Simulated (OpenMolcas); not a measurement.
## Run report: Cu²⁺, multiconfigurational calculation

System: Cu²⁺, among 6 point charges of −2 e at 1.79 Å, octahedron (Oh), whose field is part of the energies.
Method: state-averaged SS-CASPT2, IPEA shift 0.25, imaginary shift 0.1 hartree, closed shells 3s 3p correlated, active space 9 electrons in the shell 3d, basis ANO-RCC-VDZP, DKH2 scalar Hamiltonian, spin-orbit coupling by RASSI with atomic mean-field integrals (OpenMolcas).

## Key numbers

- outcome: converged
- energy of the lowest spin-free term: −1659.86797 hartree
- energy of the lowest spin-orbit level: −1659.86864 hartree
- CASPT2 correlation energy: −0.5315 hartree
- largest spread among components of a term: 0.6 cm⁻¹
- lowest reference weight: 0.930
- hardware: 1 thread of Arm Neoverse V1, 24 GiB of memory available, shared host
- wall time: 0.52 s

## Remarks

To bear in mind: orbital doublet at a regular site, Jahn-Teller distortion not allowed for; point charges lack covalency, field too small at true ligand charges.

## Input
```
&GATEWAY
Coord
1

Cu 0.0 0.0 0.0
Basis=ANO-RCC-VDZP
Group=XYZ
NoMove
AngMom=0.0 0.0 0.0
AMFI
XField
3 Angstrom 0
1.790000 0.000000 0.000000 -2.000000
0.000000 1.790000 0.000000 -2.000000
0.000000 0.000000 1.790000 -2.000000
&SEWARD
&RASSCF
FileOrb=start.orb
Symmetry=1
Spin=2
nActEl=9 0 0
Inactive=3 6
Ras2=5 0
CIRoot=5 5 1
SDav=5
CIMx=300
Iter=120 100
PrWF=0.3
OrbListing=Nothing
MaxOrb=0
>>> COPY $Project.JobIph JOB001
&RASSI
NrOfJobIphs=1 5
1 2 3 4 5
IphNames
JOB001
EJob
SpinOrbit
DIPRint=1.0
SOCoupling=1000.0
Subsets=2
Property=9
'ANGMOM' 1 'ANGMOM' 2 'ANGMOM' 3 'MLTPL  1' 1 'MLTPL  1' 2 'MLTPL  1' 3
'AMFI' 1 'AMFI' 2 'AMFI' 3
SOProperty=3
'ANGMOM' 1 'ANGMOM' 2 'ANGMOM' 3
>>> COPY JOB001 $Project.JobIph
&CASPT2
Multistate=5 1 2 3 4 5
NoMult
Frozen=2 3
IPEA=0.25
Imaginary=0.1
MaxIter=60
WThr=0.0 0.3 0.05
PrWF=0.5
NoMix
```

The file start.orb holds starting orbitals from an earlier step. A driver script formed the levels outside the program, from RASSI's spin-orbit matrix and the CASPT2 energies (for multi-state variants, the effective Hamiltonian), averaged over the components of each term or state. The log and the time are those of the CASPT2 step.

Launched with:
```bash
OMP_NUM_THREADS=1 MOLCAS_MEM=1689 MOLCAS_PROJECT=a pymolcas a.inp > a.log  # once for each step of the input, in one work folder
```

## The program's output (extracts)
```
--- CASPT2 ---
Orbital specifications:
      -----------------------

      Symmetry species                           1   2
                                                ag  au
      Frozen orbitals                            2   3
      Inactive orbitals                          1   3
      Active orbitals                            5   0
      Secondary orbitals                         7  13
      Deleted orbitals                           0   0
      Number of basis functions                 15  19
Type of calculation                        SS-CASPT2
      Fock operator                              state-specific
      IPEA shift                                 0.25
      Real shift                                 0.00
      Imaginary shift                            0.10
      The input orbitals will be transformed to quasi-canonical
Reference energy:       -1659.3364747663
      E2 (Non-variational):      -0.5313662964
      Shift correction:          -0.0001272473
      E2 (Variational):          -0.5314935437
      Total energy:           -1659.8679683101
      Residual norm:              0.0000001267
      Reference weight:           0.93035
      Contributions to the CASPT2 correlation energy
      Active & Virtual Only:         -0.3056008408
      One Inactive Excited:          -0.1760250756
      Two Inactive Excited:          -0.0497403800
Reference energy:       -1659.3364747663
      E2 (Non-variational):      -0.5313636025
      Shift correction:          -0.0001273420
      E2 (Variational):          -0.5314909445
      Total energy:           -1659.8679657109
      Residual norm:              0.0000003382
      Reference weight:           0.93035
      Contributions to the CASPT2 correlation energy
      Active & Virtual Only:         -0.3055988597
      One Inactive Excited:          -0.1760244467
      Two Inactive Excited:          -0.0497402961
::    CASPT2 Root  1     Total energy:  -1659.86796831
::    CASPT2 Root  2     Total energy:  -1659.86796571
::    CASPT2 Root  3     Total energy:  -1659.83730062
::    CASPT2 Root  4     Total energy:  -1659.83730063
::    CASPT2 Root  5     Total energy:  -1659.83730063
```

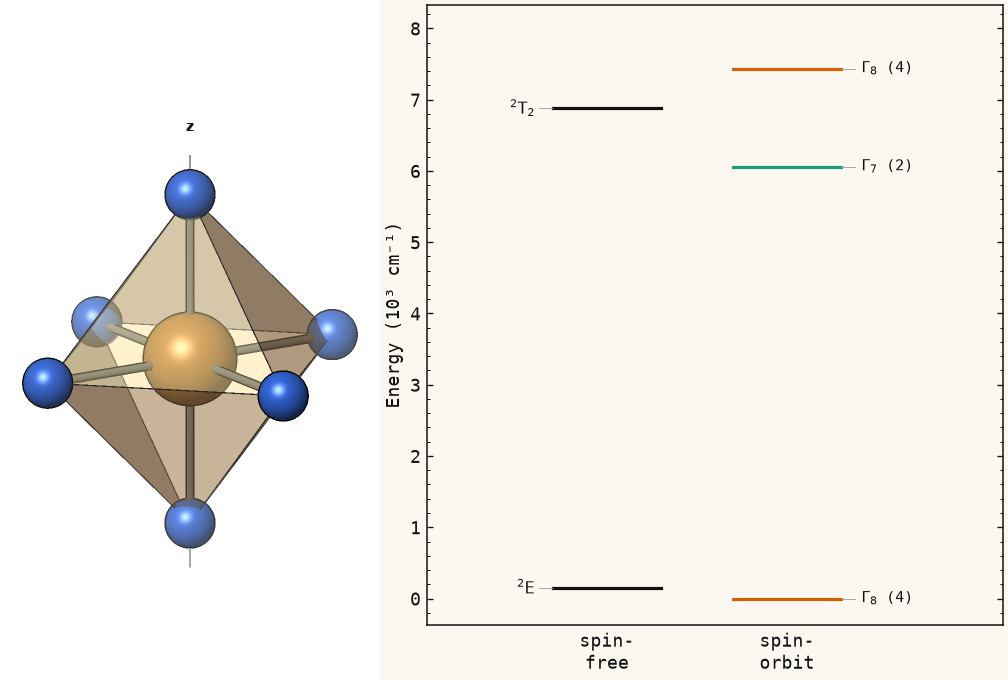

*Cu²⁺ (3d⁹) among 6 point charges of −2 e at 1.79 Å, arranged as: octahedron (Oh), with its levels. Labels give the representation in O, Td, D4 or D3 as the site allows (double group for half-integer spin) where it could be assigned and, in brackets, the degeneracy; spin-free states, where drawn, share the zero of the spin-orbit levels.*

The ground level is Γ₈, 4-fold degenerate, 100 % from states of spin multiplicity 2. The next level lies at 6,060 cm⁻¹ (Γ₇). The lowest spin-free state is ²E, from the free-ion D term; of the same spin there follows at 6,730 cm⁻¹ (²T₂) above it. A ligand-field fit to the spin-free states gives |10Dq| = 6,730 cm⁻¹.
